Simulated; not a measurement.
# S_P-In_B in BP (F-43m), charge −1, part 2 of 2

One charge state (−1) of a complex in BP (F-43m), run in a cell of 54 host atoms with 1 P and 1 B taken out and 1 S and 1 In put in.

Plane-wave PAW DFT, r2SCAN; relaxation and single points of a defect supercell at fixed charge in a uniform background.

So far: The structure; Relaxing the atoms, r2SCAN.

**3. Single point on the relaxed structure**

Level of this step: plane-wave PAW DFT, r2SCAN; single point of a charged defect supercell on the structure relaxed with r2SCAN; PAW set soft_1.

This run also reports how far each state near the gap is spread.

Input file qm1.point/input.yaml:

```yaml
crystal:
  checkpoint: "../qm1.relax.run"
  host: checkpoint
total_charge: -1
basis:
  ecutwfc: 500
  xc_grid: 2
hamiltonian:
  xc: r2scan
  pseudopotentials: { kind: paw, paw: { folder: soft_1 } }
kpoints:
  mp_grid: { grid: [2, 2, 2], shift: [0.5, 0.5, 0.5] }
scf:
  occupations: { method: fixed }
  max_iter: 60
output:
  forces: true
  eigenvalues: true
  charged_corrections:
    epsilon: 9.31
    static_epsilon: 9.42
    defect_position: [0.291667, 0.625, 0.625]
  eigenstates: { localisation: true }
  populations: true
  band_densities: [{ bands: [v1, v1] }, { bands: [c1, c1] }]
  write_density: true
  write_potential: true
  volumetric_format: npy
  elf: true
checkpoint:
  read: "../qm1.relax.run"
  write: "../qm1.point.run"
  compress: false
  write_wavefunctions: false
  write_every: 100000
```

Started as:

```
> dft run input.yaml --threads 4 --pin off --max-ram 7536MiB --backend cpu --events-out ev --progress --plain --runs-dir out
```

Numbers of over 12 decimals in the logs are rounded to 6 here.

The program printed:

```text
[...]
Warning: the atoms were moved onto the symmetric positions of the space group found under crystal.symmetry.tolerance 1.0e-5 (fractional; [...]
Warning: at least one further symmetry operation maps every atom of the structure, as the run holds it, onto an atom to within 2.61e-5 (fractional), and is not used: no operation is sought that the atoms, as the run holds them, miss by more than 2.00e-5, [...]
Warning: checkpoint.read: the run can stay near the saved state's solution: 17 site(s) moved relative to the saved geometry (max |Δs| = 2.577e-6 fractional); [...]
crystal.checkpoint: the structure is that of <dir>, a `relax` run, at its step 6: its result, under r2scan at a charge of -1 e; 54 atoms read, 0 with a starting moment; crystal.structure_sha256 for this input is
[...]
Crystal: 54 atoms, lattice volume = 630.129 Å³
Basis set: ecut = 500 eV, 16049 PW (Γ), exchange–correlation on 144×144×144 points (8 copies of the dense FFT grid, shifted against one another)
Bands: 168, of which v1, the nominal top of the filled ones, is band 114 counted from 1 (113 counted from 0)
Symmetry: 2 space group operations
[...]
k-points: 3 of 8 (time reversal used)
[...]
SCF iter   1: F=—  HF=-30334.970135 eV  |F-HF|=—  |Δ(HF+E_count)|=         —  Δρ=2.62e-6  dr2=4.65e-8  dr2_τ=1.66e-8  ethr=1.71e-7  ⟨swp⟩=5.7  Hψ=3486  notcnv=0  defer=156
eigensolver tolerance schedule: the retry pair's looser diagonalisation over-reported the residual by 8368.87 of it (diagonalisation noise at 0.85 of the residual, at the tolerance the schedule requests for it); [...]
[...]
SCF iter   2: F=—  HF=-30334.969914 eV  |F-HF|=—  |Δ(HF+E_count)|=   2.21e-4  Δρ=1.70e-6  dr2=1.62e-8  dr2_τ=4.65e-10  ethr=2.04e-11  ⟨swp⟩=29.0  Hψ=6162  notcnv=0
SCF iter   3: F=-30334.969914 eV  HF=-30334.969914 eV  |F-HF|=1.30e-9  |Δ(HF+E_count)|=   3.54e-9  Δρ=8.14e-7  dr2=3.64e-9  dr2_τ=6.08e-11  ethr=7.12e-12  ⟨swp⟩=7.7  Hψ=2759  notcnv=0
SCF 1 converged in 3 iterations: F = -30334.969914 eV  dr2 = 3.64e-9
[...]
SCF converged after 3 iterations
Free energy (F): -30334.969914 eV
[...]
Internal energy: -30334.969914 eV  (E = F + TS)
E sigma→0 (E₀):  -30334.969914 eV
Fermi energy:    11.216003 eV
[...]
--- Forces (eV/Å), atoms counted from 1 ---
  atom   1  B      0.00037911    -0.00046075    -0.00046075
  atom   2  P     -0.00157670    -0.00025890    -0.00025890
  [... 7 atoms left out ...]
  atom  10  S      0.00711771     0.00810197     0.00810197
  [... 1 atom left out ...]
  atom  12  P     -0.00026660    -0.00014874    -0.00087547
  [... 3 atoms left out ...]
  atom  16  P     -0.00026660    -0.00087547    -0.00014874
  atom  17  B      0.00220910    -0.00657561    -0.00657561
  [... 4 atoms left out ...]
  atom  22  P      0.00026863    -0.00033067     0.00252584
  [... 3 atoms left out ...]
  atom  26  P      0.00026863     0.00252584    -0.00033067
  [... 1 atom left out ...]
  atom  28  P     -0.00184206     0.00007080     0.00007080
  atom  29  B     -0.00539390     0.00310383    -0.00585992
  [... 3 atoms left out ...]
  atom  33  B     -0.00539390    -0.00585992     0.00310383
  [... 1 atom left out ...]
  atom  35  In     0.00019253     0.00042783     0.00042783
  [... 19 atoms left out ...]
  max |Σ_I F_I| component: 4.87e-3 eV/Å
--- Charged-cell corrections in eV (Makov–Payne, q = -1.000 e, ε = 9.310 of the electrons, 9.420 with the ions) ---
[...]
E_corr1          = +0.260537  (monopole, q²α_M/2εL)
  F Makov-Payne    = n/a  (the rows are of the electrons' constant alone; dft place-levels tells what screens the charge)
[...]
--- Band table (eV) ---
[...]
[... further k-points left out ...]
--- Löwdin populations: 54 sites ---
  site symbol       q [e]
     0      B      3.6577
     1      P      4.2780
  [... 7 atoms left out ...]
     9      S      5.4856
  [... 1 atom left out ...]
    11      P      4.5403
  [... 3 atoms left out ...]
    15      P      4.5403
    16      B      3.6135
  [... 4 atoms left out ...]
    21      P      4.3117
  [... 3 atoms left out ...]
    25      P      4.3117
  [... 1 atom left out ...]
    27      P      4.5403
    28      B      3.6135
  [... 3 atoms left out ...]
    32      B      3.6135
  [... 1 atom left out ...]
    34     In     12.6958
  [... 19 atoms left out ...]
  spilling = 0.009355 (of n_electrons = 228.000000)
--- Band densities, each state counted as filled ---
  window                                       electrons  max residual (eV)  cut levels
  bands: [v1, v1]                               2.000000             3.1e-9           0
  bands: [c1, c1]                               2.000000             1.9e-4           1
```

It took 40 s on 4 threads of Arm Neoverse V1, shared host; peak memory 2.3 GiB.

From eigenstates.tsv, first k-point; energies on the run's zero. The participation number counts the atoms that a state is spread over, of 54; bands count from 0.

| spin | band | energy (eV) | occupation | participation | largest share on | share |
| --- | --- | --- | --- | --- | --- | --- |
| both | 108 | 8.682 | 2.00 | 49.4 | S10 | 0.04 |
| both | 109 | 8.775 | 2.00 | 38.1 | P28 | 0.07 |
| both | 110 | 8.775 | 2.00 | 38.1 | P12 | 0.05 |
| both | 111 | 9.714 | 2.00 | 21.8 | P28 | 0.13 |
| both | 112 | 9.714 | 2.00 | 21.8 | P12 | 0.10 |
| both | 113 | 11.148 | 2.00 | 35.4 | S10 | 0.06 |
| both | 114 | 11.416 | 0.00 | 52.4 | S10 | 0.03 |
| both | 115 | 11.416 | 0.00 | 52.4 | S10 | 0.03 |
| both | 116 | 11.557 | 0.00 | 43.1 | S10 | 0.05 |
| both | 117 | 11.699 | 0.00 | 48.1 | P6 | 0.03 |
| both | 118 | 11.699 | 0.00 | 48.1 | P22 | 0.03 |

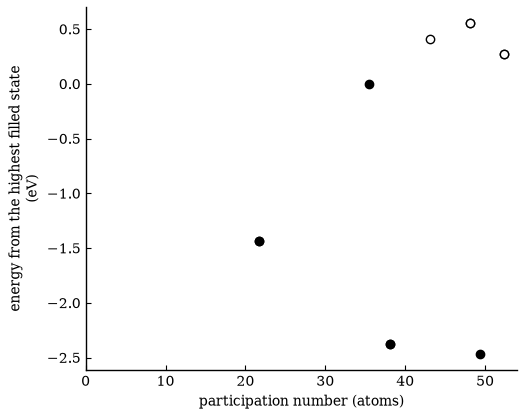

States next to the filling edge at the first k-point: energy against spread. Filled marks are occupied, open marks empty.

Under r2SCAN at the first k-point of a 2×2×2 shifted mesh, the highest filled state is spread over 35 of 54 atoms, and the lowest empty one, 0.27 eV above it, is spread over 52 of 54 atoms.

Valence electrons by atom (Löwdin), nearest atoms first, with the excess over far atoms of the same element, which can also hold differences between inequivalent host sites (the log counts sites from 0):

| atom | distance from the centre (Å) | electrons | excess |
| --- | --- | --- | --- |
| In35 | 1.00 | 12.696 | - |
| S10 | 1.33 | 5.486 | - |
| B33 | 2.54 | 3.614 | -0.044 |
| B29 | 2.54 | 3.614 | -0.044 |
| B17 | 2.55 | 3.614 | -0.044 |
| P28 | 2.77 | 4.540 | 0.236 |
| P16 | 2.78 | 4.540 | 0.236 |
| P12 | 2.79 | 4.540 | 0.236 |

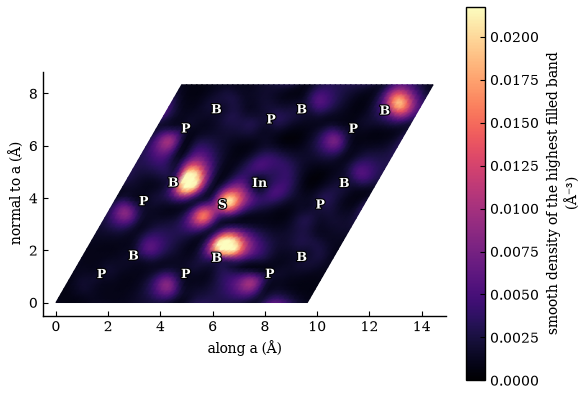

Smooth density of the highest filled band in the ac plane at fractional y = 0.625, through the centre, with atoms of P and S and B and In within 0.45 Å of it.

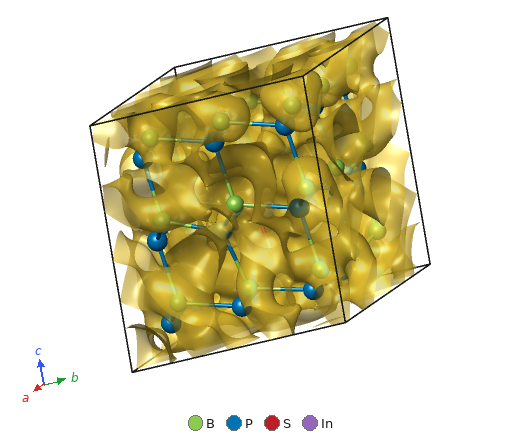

Surface of smooth density of the highest filled band = 0.0028 Å⁻³, which holds about 70 % of the integral of its size.

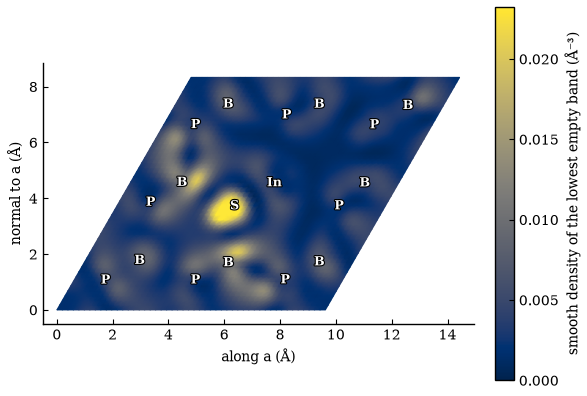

Smooth density of the lowest empty band in the ac plane at fractional y = 0.625, through the centre, with atoms of P and S and B and In within 0.45 Å of it.

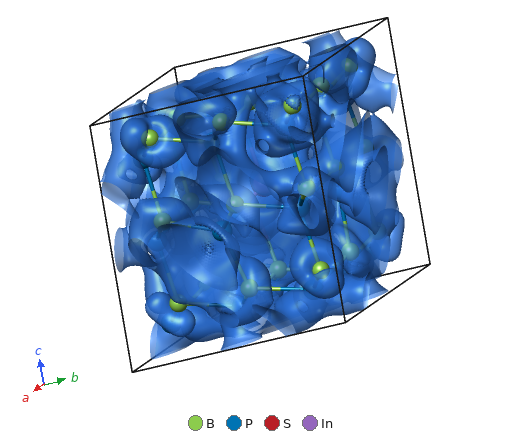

Surface of smooth density of the lowest empty band = 0.0027 Å⁻³, which holds about 70 % of the integral of its size.

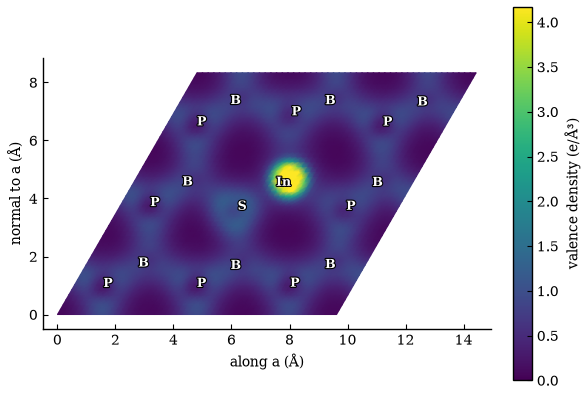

Valence density in the ac plane at fractional y = 0.625, through the centre, with atoms of P and S and B and In within 0.45 Å of it. It is the smooth field of the valence electrons, not physical close to the nuclei.

From the caveats of place-levels on the r2SCAN run of this state at a 2×2×2 shifted mesh, each cut to its opening words:

- charge −1: it parts from the run at its places by a charge that spreads by about 2.8 Å along one vector (1.4 Å or more is wide), by its potential at epsilon 9.31, taken [...]
- charge −1: a band-filling correction moves a carrier to the host's band edge, which changes its energy by -0.288 eV
- charge −1: the far atoms show a dipole or second moment of the defect's charge, for which the correction takes or leaves out 0.082 eV: further moments aren't read, and [...]

**4. What came out**

```json
{
 "charge": "−1",
 "total moment": "none, the run has no spin polarisation",
 "energy gained in the first finished relaxation of this state as set up": "9.44 eV, from the randomly displaced start",
 "largest displacement from the ideal sites": "0.35 Å",
 "atoms nearest to the centre": "In 1.00, S 1.33, B 2.54, B 2.54, B 2.55, P 2.77, P 2.78, P 2.79 Å",
 "highest filled state at the first k-point": "spread over 35 of 54 atoms",
 "lowest empty state at the first k-point": "0.27 eV above it, spread over 52 of 54 atoms"
}
```

At charge −1 the cell relaxes by 9.44 eV from its start (a figure that depends in part on that start) in its first finished relaxation; after the last one (r2SCAN) atoms stand up to 0.35 Å from the ideal sites; at the first k-point the highest filled state is spread over 35 of 54 atoms and the lowest empty one lies 0.27 eV above it. place-levels (r2SCAN) holds charge −1 at 0 μB (lowest) and 2 μB (0.51 eV over the lowest), and puts (0/−1) at 1.45 eV (with band filling) above the valence top, with a gap of 1.41 eV. The energy fell by 9.435 eV from the randomly displaced start; against the sites as typed, S10 ends farthest off, by 0.35 Å, once the mean shift is taken out. Against a neutral run at the same places, place-levels reads the difference in charge as wide (2.82 Å where it is widest against the cell, wide from 1.36 Å); the carrier so read can be that of either run. Under r2SCAN at a 2×2×2 shifted mesh, the place-levels run that reads this state adds a band-filling term of -0.29 eV, which it does where it finds carriers beyond a band edge of the host. Keep in mind: r2SCAN makes the gap too small and tends to spread out bound carriers; spin–orbit coupling, which can matter with heavy atoms, is left out.

[Logs are printed without paths, hosts, clocks, repeated set-up lines and the standing remarks that a program may print on its own settings, such as how far it seeks lower states.]

[Hosts, paths, dates, database ids (printed as entryN), source tags and the programs' standing remarks are cut or masked in the printed files.]

[A defect's name tells the site on which it was built; relaxed atoms can leave that site.]

[For some hosts the program warned that the k-mesh of the response run may be too coarse for force constants and the static dielectric constant; such warnings are not shown here.]
